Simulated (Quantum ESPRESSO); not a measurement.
Run report: ScSi, projected density-of-states run (part 1 of 2)

- system: ScSi (4 atoms in the cell)
- method: Kohn-Sham DFT of a periodic cell, PBE, SSSP 1.3 efficiency PBE, no spin polarisation (Quantum ESPRESSO 7.5)

The structure was made by swapping elements on the sites of another compound; it need not be a known phase.

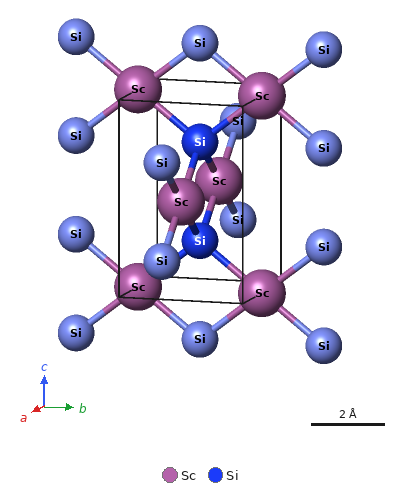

*The input geometry (ball-and-stick view of the cell of the calculation, seen slightly off an axis; neighbours outside the cell are drawn fainter). An atom can appear more than once, as a periodic image.*

The input:
```
&CONTROL
  calculation = 'scf'
  prefix = 'pwscf'
  outdir = './tmp'
  pseudo_dir = './pseudo'
  tprnfor = .true.
  tstress = .true.
  disk_io = 'low'
/
&SYSTEM
  ibrav = 0
  A = 3.58851292
  nat = 4
  ntyp = 2
  ecutwfc = 60
  ecutrho = 440
  nbnd = 22
  occupations = 'smearing'
  smearing = 'mv'
  degauss = 0.00367493
/
&ELECTRONS
  conv_thr = 8d-10
  electron_maxstep = 120
  mixing_beta = 0.5
/
ATOMIC_SPECIES
Sc    44.9559 Sc_ONCV_PBE-1.0.oncvpsp.upf
Si    28.0850 Si.pbe-n-rrkjus_psl.1.0.0.UPF
CELL_PARAMETERS alat
   1.0000000000    0.0000000000    0.0000000000
   0.0000000000    1.0000000000    0.0000000000
   0.0000000000    0.0000000000    1.5457733450
ATOMIC_POSITIONS alat
Sc     0.0000000000    0.5000000000    0.7728866725
Sc     0.5000000000    0.0000000000    0.0000000000
Si     0.5000000000    0.5000000000    0.3864433363
Si     0.5000000000    0.5000000000    1.1593300088
K_POINTS automatic
8 8 5 0 0 0
```

File pp_density.in:
```
&INPUTPP
  prefix = 'pwscf'
  outdir = './tmp'
  filplot = 'density.dat'
  plot_num = 0
/
&PLOT
  nfile = 1
  filepp(1) = 'density.dat'
  iflag = 3
  output_format = 6
  fileout = 'density.cube'
/
```

File pp_potential.in:
```
&INPUTPP
  prefix = 'pwscf'
  outdir = './tmp'
  filplot = 'potential.dat'
  plot_num = 11
/
&PLOT
  nfile = 1
  filepp(1) = 'potential.dat'
  iflag = 3
  output_format = 6
  fileout = 'potential.cube'
/
```

File nscf.in:
```
&CONTROL
  calculation = 'nscf'
  prefix = 'pwscf'
  outdir = './tmp'
  pseudo_dir = './pseudo'
  disk_io = 'low'
/
&SYSTEM
  ibrav = 0
  A = 3.58851292
  nat = 4
  ntyp = 2
  ecutwfc = 60
  ecutrho = 440
  nbnd = 22
  occupations = 'tetrahedra_opt'
/
&ELECTRONS
  conv_thr = 1d-08
  electron_maxstep = 120
  mixing_beta = 0.5
/
ATOMIC_SPECIES
Sc    44.9559 Sc_ONCV_PBE-1.0.oncvpsp.upf
Si    28.0850 Si.pbe-n-rrkjus_psl.1.0.0.UPF
CELL_PARAMETERS alat
   1.0000000000    0.0000000000    0.0000000000
   0.0000000000    1.0000000000    0.0000000000
   0.0000000000    0.0000000000    1.5457733450
ATOMIC_POSITIONS alat
Sc     0.0000000000    0.5000000000    0.7728866725
Sc     0.5000000000    0.0000000000    0.0000000000
Si     0.5000000000    0.5000000000    0.3864433363
Si     0.5000000000    0.5000000000    1.1593300088
K_POINTS automatic
12 12 8 0 0 0
```

File projwfc.in:
```
&PROJWFC
  prefix = 'pwscf'
  outdir = './tmp'
  filpdos = 'p'
  Emin = -5
  Emax = 20
  DeltaE = 0.05
/
```

Run on 1 thread of Intel Xeon (Sapphire Rapids), 16 GiB of memory available, shared host.

Run as:
```bash
OMP_NUM_THREADS=1 pw.x -in pw.in > pw.out
OMP_NUM_THREADS=1 pp.x -in pp_density.in > pp_density.out
OMP_NUM_THREADS=1 pp.x -in pp_potential.in > pp_potential.out
OMP_NUM_THREADS=1 pw.x -in nscf.in > nscf.out
OMP_NUM_THREADS=1 projwfc.x -in projwfc.in > projwfc.out
```

Log:
```
This program is part of the open-source Quantum ESPRESSO suite
     for quantum simulation of materials; please cite
         "P. Giannozzi et al., J. Phys.:Condens. Matter 21 395502 (2009);
         "P. Giannozzi et al., J. Phys.:Condens. Matter 29 465901 (2017);
         "P. Giannozzi et al., J. Chem. Phys. 152 154105 (2020);
          URL
     in publications or presentations arising from this work. More details at

     Message from routine setup:
     using ibrav=0 with symmetry is DISCOURAGED, use correct ibrav instead

     G-vector sticks info
     --------------------
     sticks:   dense  smooth     PW     G-vecs:    dense   smooth      PW
     Sum        1609     877    261                75149    30271    4865

     Using Slab Decomposition

     bravais-lattice index     =            0
     lattice parameter (alat)  =       6.7813  a.u.
     unit-cell volume          =     482.0432 (a.u.)^3
     number of atoms/cell      =            4
     number of atomic types    =            2
     number of electrons       =        30.00
     number of Kohn-Sham states=           22
     kinetic-energy cutoff     =      60.0000  Ry
     charge density cutoff     =     440.0000  Ry
     scf convergence threshold =      8.0E-10
     mixing beta               =       0.5000
     number of iterations used =            8  plain     mixing
     Exchange-correlation= PBE
                           (   1   4   3   4   0   0   0)

     celldm(1)=   6.781307  celldm(2)=   0.000000  celldm(3)=   0.000000
     celldm(4)=   0.000000  celldm(5)=   0.000000  celldm(6)=   0.000000

     crystal axes: (cart. coord. in units of alat)
               a(1) = (   1.000000   0.000000   0.000000 )
               a(2) = (   0.000000   1.000000   0.000000 )
               a(3) = (   0.000000   0.000000   1.545773 )

     reciprocal axes: (cart. coord. in units 2 pi/alat)
               b(1) = (  1.000000  0.000000  0.000000 )
               b(2) = (  0.000000  1.000000  0.000000 )
               b(3) = (  0.000000  0.000000  0.646925 )

     PseudoPot. # 1 for Sc read from file:
     Sc_ONCV_PBE-1.0.oncvpsp.upf
     Pseudo is Norm-conserving, Zval = 11.0
     Generated using ONCVPSP code by D. R. Hamann
     Using radial grid of 1662 points,  6 beta functions with:
                l(1) =   0
                l(2) =   0
                l(3) =   1
                l(4) =   1
                l(5) =   2
                l(6) =   2

     PseudoPot. # 2 for Si read from file:
     Si.pbe-n-rrkjus_psl.1.0.0.UPF
     Pseudo is Ultrasoft + core correction, Zval =  4.0
     Generated using "atomic" code by A. Dal Corso  v.5.1
     Using radial grid of 1141 points,  6 beta functions with:
                l(1) =   0
                l(2) =   0
                l(3) =   1
                l(4) =   1
                l(5) =   2
                l(6) =   2
     Q(r) pseudized with 0 coefficients

     atomic species   valence    mass     pseudopotential
     Sc               11.00    44.95590     Sc( 1.00)
     Si                4.00    28.08500     Si( 1.00)

     16 Sym. Ops., with inversion, found ( 8 have fractional translation)

   Cartesian axes

     site n.     atom                  positions (alat units)
         1        Sc     tau(   1) = (   0.0000000   0.5000000   0.7728867  )
         2        Sc     tau(   2) = (   0.5000000   0.0000000   0.0000000  )
         3        Si     tau(   3) = (   0.5000000   0.5000000   0.3864433  )
         4        Si     tau(   4) = (   0.5000000   0.5000000   1.1593300  )

     number of k points=    45  Marzari-Vanderbilt smearing, width (Ry)=  0.0037
                       cart. coord. in units 2pi/alat
        k(    1) = (   0.0000000   0.0000000   0.0000000), wk =   0.0062500
        k(    2) = (   0.0000000   0.0000000   0.1293851), wk =   0.0125000
        k(    3) = (   0.0000000   0.0000000   0.2587701), wk =   0.0125000
        k(    4) = (   0.0000000   0.1250000   0.0000000), wk =   0.0250000
        k(    5) = (   0.0000000   0.1250000   0.1293851), wk =   0.0500000
        k(    6) = (   0.0000000   0.1250000   0.2587701), wk =   0.0500000
        k(    7) = (   0.0000000   0.2500000   0.0000000), wk =   0.0250000
        k(    8) = (   0.0000000   0.2500000   0.1293851), wk =   0.0500000
        k(    9) = (   0.0000000   0.2500000   0.2587701), wk =   0.0500000
        k(   10) = (   0.0000000   0.3750000   0.0000000), wk =   0.0250000
        k(   11) = (   0.0000000   0.3750000   0.1293851), wk =   0.0500000
        k(   12) = (   0.0000000   0.3750000   0.2587701), wk =   0.0500000
        k(   13) = (   0.0000000  -0.5000000   0.0000000), wk =   0.0125000
        k(   14) = (   0.0000000  -0.5000000   0.1293851), wk =   0.0250000
        k(   15) = (   0.0000000  -0.5000000   0.2587701), wk =   0.0250000
        k(   16) = (   0.1250000   0.1250000   0.0000000), wk =   0.0250000
        k(   17) = (   0.1250000   0.1250000   0.1293851), wk =   0.0500000
        k(   18) = (   0.1250000   0.1250000   0.2587701), wk =   0.0500000
        k(   19) = (   0.1250000   0.2500000   0.0000000), wk =   0.0500000
        k(   20) = (   0.1250000   0.2500000   0.1293851), wk =   0.1000000
        k(   21) = (   0.1250000   0.2500000   0.2587701), wk =   0.1000000
        k(   22) = (   0.1250000   0.3750000   0.0000000), wk =   0.0500000
        k(   23) = (   0.1250000   0.3750000   0.1293851), wk =   0.1000000
        k(   24) = (   0.1250000   0.3750000   0.2587701), wk =   0.1000000
        k(   25) = (   0.1250000  -0.5000000   0.0000000), wk =   0.0250000
        k(   26) = (   0.1250000  -0.5000000   0.1293851), wk =   0.0500000
        k(   27) = (   0.1250000  -0.5000000   0.2587701), wk =   0.0500000
        k(   28) = (   0.2500000   0.2500000   0.0000000), wk =   0.0250000
        k(   29) = (   0.2500000   0.2500000   0.1293851), wk =   0.0500000
        k(   30) = (   0.2500000   0.2500000   0.2587701), wk =   0.0500000
        k(   31) = (   0.2500000   0.3750000   0.0000000), wk =   0.0500000
        k(   32) = (   0.2500000   0.3750000   0.1293851), wk =   0.1000000
        k(   33) = (   0.2500000   0.3750000   0.2587701), wk =   0.1000000
        k(   34) = (   0.2500000  -0.5000000   0.0000000), wk =   0.0250000
        k(   35) = (   0.2500000  -0.5000000   0.1293851), wk =   0.0500000
        k(   36) = (   0.2500000  -0.5000000   0.2587701), wk =   0.0500000
        k(   37) = (   0.3750000   0.3750000   0.0000000), wk =   0.0250000
        k(   38) = (   0.3750000   0.3750000   0.1293851), wk =   0.0500000
        k(   39) = (   0.3750000   0.3750000   0.2587701), wk =   0.0500000
        k(   40) = (   0.3750000  -0.5000000   0.0000000), wk =   0.0250000
        k(   41) = (   0.3750000  -0.5000000   0.1293851), wk =   0.0500000
        k(   42) = (   0.3750000  -0.5000000   0.2587701), wk =   0.0500000
        k(   43) = (  -0.5000000  -0.5000000   0.0000000), wk =   0.0062500
        k(   44) = (  -0.5000000  -0.5000000   0.1293851), wk =   0.0125000
        k(   45) = (  -0.5000000  -0.5000000   0.2587701), wk =   0.0125000

     Dense  grid:    75149 G-vectors     FFT dimensions: (  45,  45,  72)

     Smooth grid:    30271 G-vectors     FFT dimensions: (  36,  36,  54)

     Initial potential from superposition of free atoms

     starting charge      29.9936, renormalised to      30.0000
     Starting wfcs are   28 randomized atomic wfcs

     Self-consistent Calculation

     iteration #  1     ecut=    60.00 Ry     beta= 0.50
     Davidson diagonalization with overlap
     ethr =  1.00E-02,  avg # of iterations =  2.6

     Threshold (ethr) on eigenvalues was too large:
     Diagonalizing with lowered threshold

     Davidson diagonalization with overlap
     ethr =  9.15E-04,  avg # of iterations =  1.5

     total energy              =    -206.15731808 Ry
     estimated scf accuracy    <       0.27432795 Ry

     iteration #  2     ecut=    60.00 Ry     beta= 0.50
     Davidson diagonalization with overlap
     ethr =  9.14E-04,  avg # of iterations =  2.0

     total energy              =    -206.19430644 Ry
     estimated scf accuracy    <       0.00976321 Ry

     iteration #  3     ecut=    60.00 Ry     beta= 0.50
     Davidson diagonalization with overlap
     c_bands:  1 eigenvalues not converged
     ethr =  3.25E-05,  avg # of iterations =  7.2

     total energy              =    -206.19585716 Ry
     estimated scf accuracy    <       0.00134913 Ry

     iteration #  4     ecut=    60.00 Ry     beta= 0.50
     Davidson diagonalization with overlap
     ethr =  4.50E-06,  avg # of iterations =  5.1

     total energy              =    -206.19598352 Ry
     estimated scf accuracy    <       0.00014001 Ry

     iteration #  5     ecut=    60.00 Ry     beta= 0.50
     Davidson diagonalization with overlap
     ethr =  4.67E-07,  avg # of iterations =  3.1

     total energy              =    -206.19599794 Ry
     estimated scf accuracy    <       0.00000658 Ry

     iteration #  6     ecut=    60.00 Ry     beta= 0.50
     Davidson diagonalization with overlap
     ethr =  2.19E-08,  avg # of iterations =  4.6

     total energy              =    -206.19600068 Ry
     estimated scf accuracy    <       0.00000140 Ry

     iteration #  7     ecut=    60.00 Ry     beta= 0.50
     Davidson diagonalization with overlap
     ethr =  4.65E-09,  avg # of iterations =  2.4

     total energy              =    -206.19600091 Ry
     estimated scf accuracy    <       0.00000001 Ry

     iteration #  8     ecut=    60.00 Ry     beta= 0.50
     Davidson diagonalization with overlap
     ethr =  4.24E-11,  avg # of iterations =  5.7

     total energy              =    -206.19600093 Ry
     estimated scf accuracy    <          5.6E-09 Ry

     iteration #  9     ecut=    60.00 Ry     beta= 0.50
     Davidson diagonalization with overlap
     ethr =  1.86E-11,  avg # of iterations =  2.2

     End of self-consistent calculation

          k = 0.0000 0.0000 0.0000 (  3789 PWs)   bands (ev):

   -38.2271 -38.2080 -17.1426 -17.1426 -17.1309 -17.0190 -17.0190 -16.9503
     0.2671   4.7648   4.9995   8.7808   8.7808   8.8778  10.4981  11.4129
    11.4129  11.9493  12.5364  13.2819  13.2819  13.5429

          k = 0.0000 0.0000 0.1294 (  3818 PWs)   bands (ev):

   -38.2253 -38.2098 -17.1408 -17.1408 -17.1143 -17.0208 -17.0208 -16.9682
     0.4832   3.3963   6.4446   8.7890   8.7890   8.9432  10.4761  11.2031
    11.2031  11.4233  12.6191  13.4299  13.7846  13.7846

          k = 0.0000 0.0000 0.2588 (  3786 PWs)   bands (ev):

   -38.2205 -38.2146 -17.1379 -17.1379 -17.0702 -17.0238 -17.0238 -17.0144
     1.1142   2.1106   7.9229   8.8032   8.8032   8.8851  10.3436  10.5082
    10.9534  10.9534  12.8468  13.1544  14.6882  14.9094

          k = 0.0000 0.1250 0.0000 (  3795 PWs)   bands (ev):

   -38.2252 -38.2075 -17.1681 -17.1406 -17.1216 -17.0331 -17.0181 -16.9547
     0.4430   4.7096   5.1778   8.6137   8.7239   8.8523  10.1348  11.0795
    11.7942  12.0245  12.4986  13.2099  13.2202  13.8635

          k = 0.0000 0.1250 0.1294 (  3796 PWs)   bands (ev):

   -38.2235 -38.2092 -17.1704 -17.1391 -17.1039 -17.0355 -17.0197 -16.9688
     0.6519   3.4807   6.4731   8.5827   8.8079   8.8238  10.2545  11.0589
    11.3337  11.6207  12.4519  13.3560  13.6243  14.0646

          k = 0.0000 0.1250 0.2588 (  3784 PWs)   bands (ev):

   -38.2191 -38.2136 -17.1714 -17.1366 -17.0681 -17.0373 -17.0222 -17.0036
     1.2599   2.2384   7.8328   8.5588   8.7801   8.7991  10.4715  10.5990
    10.9993  11.0026  12.6532  13.0832  14.2163  14.9931

          k = 0.0000 0.2500 0.0000 (  3793 PWs)   bands (ev):

   -38.2202 -38.2065 -17.2298 -17.1359 -17.0963 -17.0660 -17.0159 -16.9683
     0.9175   4.5764   5.6536   7.6171   8.5974   9.0402  10.2630  10.5406
    11.9147  12.2639  12.5627  13.0117  13.1844  14.6411

          k = 0.0000 0.2500 0.1294 (  3790 PWs)   bands (ev):

   -38.2190 -38.2078 -17.2351 -17.1350 -17.0899 -17.0608 -17.0168 -16.9750
     1.0978   3.6868   6.5880   7.7622   8.5062   8.8915  10.3676  10.8185
    11.4554  12.1156  12.2190  13.2473  13.5298  14.5203

          k = 0.0000 0.2500 0.2588 (  3788 PWs)   bands (ev):

   -38.2157 -38.2110 -17.2421 -17.1335 -17.0915 -17.0325 -17.0183 -16.9955
     1.5935   2.6372   7.5157   8.2309   8.3095   8.7117  10.4882  10.7113
    11.1410  11.8005  12.2899  13.0428  13.9266  14.5467

          k = 0.0000 0.3750 0.0000 (  3774 PWs)   bands (ev):

   -38.2145 -38.2063 -17.2914 -17.1312 -17.0979 -17.0615 -17.0138 -16.9912
     1.5061   4.4439   6.2093   6.5382   8.4835   9.2564  10.1475  10.7909
    11.8971  12.0234  12.7714  13.0639  13.3165  14.3361

          k = 0.0000 0.3750 0.1294 (  3777 PWs)   bands (ev):

   -38.2139 -38.2069 -17.2981 -17.1309 -17.1089 -17.0450 -17.0140 -16.9899
     1.6226   3.9232   6.6792   6.8441   8.2557   8.9233  10.7260  10.8518
    11.7257  11.8049  12.6740  13.1120  13.5615  14.2872

          k = 0.0000 0.3750 0.2588 (  3789 PWs)   bands (ev):

   -38.2125 -38.2083 -17.3082 -17.1305 -17.1217 -17.0192 -17.0145 -16.9929
     1.8881   3.2546   7.0677   7.5104   7.9741   8.6278  10.9592  11.2141
    11.3227  12.0000  12.3111  13.1942  13.8085  14.1597

          k = 0.0000-0.5000 0.0000 (  3752 PWs)   bands (ev):

   -38.2113 -38.2071 -17.3168 -17.1293 -17.1110 -17.0312 -17.0167 -17.0129
     1.8114   4.3893   6.0243   6.5093   8.4394   9.3574  10.0073  11.0247
    11.9290  12.3844  12.4893  12.6565  13.4590  14.4788

          k = 0.0000-0.5000 0.1294 (  3782 PWs)   bands (ev):

   -38.2113 -38.2071 -17.3239 -17.1292 -17.1210 -17.0237 -17.0129 -17.0066
     1.8744   4.0631   6.1835   6.9893   8.1153   8.9225  10.7401  11.0777
    11.6683  12.3294  12.6122  13.0400  13.0410  14.2194

          k = 0.0000-0.5000 0.2588 (  3808 PWs)   bands (ev):

   -38.2113 -38.2071 -17.3348 -17.1342 -17.1292 -17.0128 -17.0124 -16.9933
     1.9986   3.6387   6.6020   7.4712   7.7223   8.5892  11.1087  11.4253
    11.8754  12.1194  12.4511  12.8075  13.5112  13.7169

          k = 0.1250 0.1250 0.0000 (  3794 PWs)   bands (ev):

   -38.2233 -38.2070 -17.1754 -17.1570 -17.1128 -17.0369 -17.0269 -16.9586
     0.6200   4.6551   5.3578   8.5550   8.7495   8.8577   9.4395  11.4014
    11.7035  12.0692  12.6266  13.0995  13.1894  13.7665

          k = 0.1250 0.1250 0.1294 (  3783 PWs)   bands (ev):

   -38.2217 -38.2085 -17.1737 -17.1627 -17.0946 -17.0399 -17.0278 -16.9698
     0.8229   3.5553   6.5146   8.5236   8.6861   8.8855   9.6884  11.3776
    11.3896  11.6591  12.3099  13.3050  13.7086  13.8724

          k = 0.1250 0.1250 0.2588 (  3782 PWs)   bands (ev):

   -38.2176 -38.2126 -17.1705 -17.1677 -17.0628 -17.0468 -17.0240 -16.9984
     1.4158   2.3527   7.8019   8.4281   8.6309   8.8015  10.2555  10.8757
    10.9730  11.0659  12.5224  13.0430  14.0626  14.8081

          k = 0.1250 0.2500 0.0000 (  3796 PWs)   bands (ev):

   -38.2185 -38.2059 -17.2322 -17.1575 -17.0890 -17.0664 -17.0269 -16.9707
     1.0980   4.5235   5.8386   7.6844   8.6694   9.0461   9.2101  11.0895
    12.1182  12.1297  12.7031  12.8908  13.1069  14.0451

          k = 0.1250 0.2500 0.1294 (  3787 PWs)   bands (ev):

   -38.2173 -38.2070 -17.2348 -17.1606 -17.0833 -17.0608 -17.0272 -16.9764
     1.2758   3.7340   6.6606   7.8199   8.5858   8.7763   9.5526  11.2209
    11.6695  11.8816  12.2888  13.2081  13.5342  14.1502

          k = 0.1250 0.2500 0.2588 (  3782 PWs)   bands (ev):
```

The Quantum ESPRESSO run behind this (4 atoms in its input) took 3.7 min on one thread of Intel Xeon Platinum 8488C (Sapphire Rapids). The machine was shared with other jobs.
